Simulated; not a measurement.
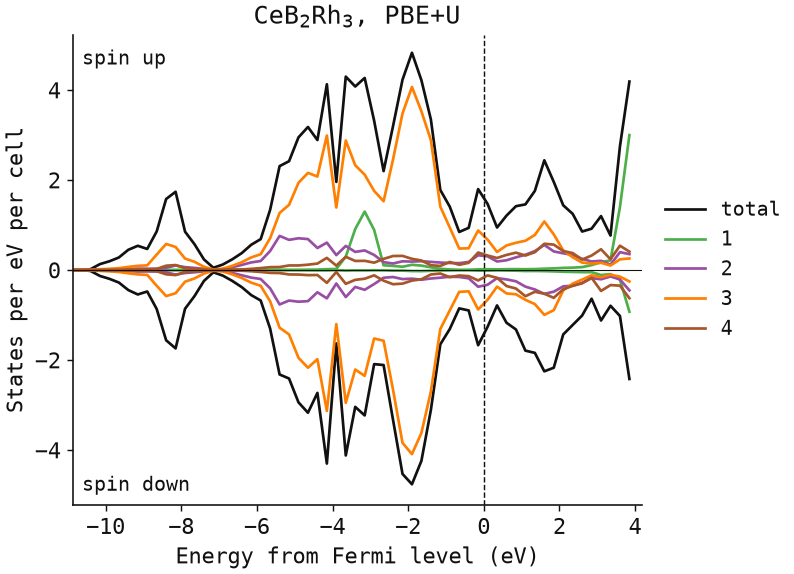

Density of states. Energies are counted from the Fermi level. The partial curves are projected on Löwdin-orthogonalised atomic shells. Spin-down states are drawn negative.

The material is CeB₂Rh₃, space group P6/mmm (No. 191), 6 atoms in the cell; a = 5.48 Å, b = 5.48 Å, c = 3.10 Å, α = 90.00°, β = 90.00°, γ = 120.00°.

Level of theory: DFT with PBE, PAW plane waves, Ueff = 6.82 eV on Ce f, spin-polarised, 5×5×8 k mesh, 420 eV cutoff.

Question: The numbered curves are projections. Which is which? The candidates: B 2p, Ce 4f, Ce 5d, Rh 4d.

Answer: 1 is Ce 4f; 2 is B 2p; 3 is Rh 4d; 4 is Ce 5d.

Question: Metal or insulator, and how many states lie at the Fermi level?

Answer: It is a metal. The density of states at the Fermi level is about 3.1 per eV and cell (mean within 0.25 eV), or 0.52 per atom.

The run may have settled in a state above the lowest, so this need not be the ground state. The cell is at 5 GPa in this functional.

The run behind this (6 atoms in its input) needed 2.8 min of wall time on one thread (processor not recorded). The program was a development build.
